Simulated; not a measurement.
# NaAu2: the cost of one run

Computed with an electronic-structure code (DFT PBE, scalar-relativistic, plane waves, PAW, unless a step's input says otherwise).

### Step 1. The system as given

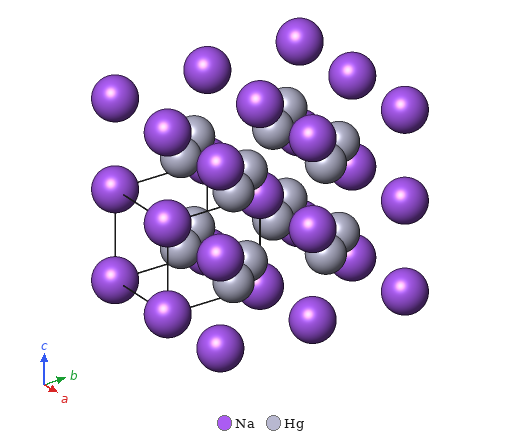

The starting structure, seen slightly off an axis (sodium purple, mercury light grey). 2×2×2 cells are drawn. Atoms on the faces are drawn again on the opposite ones.

Structure file:

```cif
data_structure
_symmetry_space_group_name_H-M 'P6/mmm'
_symmetry_Int_Tables_number 191
_cell_length_a 5.1819
_cell_length_b 5.1819
_cell_length_c 3.3148
_cell_angle_alpha 90.000
_cell_angle_beta 90.000
_cell_angle_gamma 120.000
_cell_volume 77.08
loop_
_atom_site_label
_atom_site_type_symbol
_atom_site_symmetry_multiplicity
_atom_site_Wyckoff_symbol
_atom_site_fract_x
_atom_site_fract_y
_atom_site_fract_z
_atom_site_occupancy
Na1 Na 1 a 0.00000 0.00000 0.00000 1
Hg1 Hg 2 d 0.33333 0.66667 0.50000 1
```

It is the result of an earlier relaxation at this level (volume 25.69 Å³/atom; gap on the mesh: none (metal)).

### Step 2. Swap Hg → Au

NaAu2 starts from the relaxed positions of NaHg2, with all lengths scaled by 1.013, a guess from tabulated radii.

### Step 3. A first look at the start (NaAu2)

The input, input.yaml:

```yaml
crystal:
  lattice:
    - [5.2474915191, 0.0, 0.0]
    - [-2.6237457595, 4.5444609617, 0.0]
    - [0.0, 0.0, 3.3567079023]
  atoms:
    - { symbol: Na, position: [0.0, 0.0, 0.0] }
    - { symbol: Au, position: [0.3333333333, 0.6666666667, 0.5] }
    - { symbol: Au, position: [0.6666666667, 0.3333333333, 0.5] }
basis:
  ecutwfc: 420
kpoints:
  mp_grid: { grid: [6, 6, 6] }
hamiltonian:
  xc: pbe
scf:
  occupations: { method: gaussian, width: 0.1 }
output:
  forces: true
  stress: true
  eigenvalues: true
```

Started as:

```bash
$ dft run input.yaml --threads 1 --pin off --max-ram 1331MiB --backend cpu --events-out ev --progress --plain --runs-dir out
```

What time and memory should one allow on 1 thread of an Arm CPU, shared host?

About 2.8 s, with a peak of 0.41 GiB.
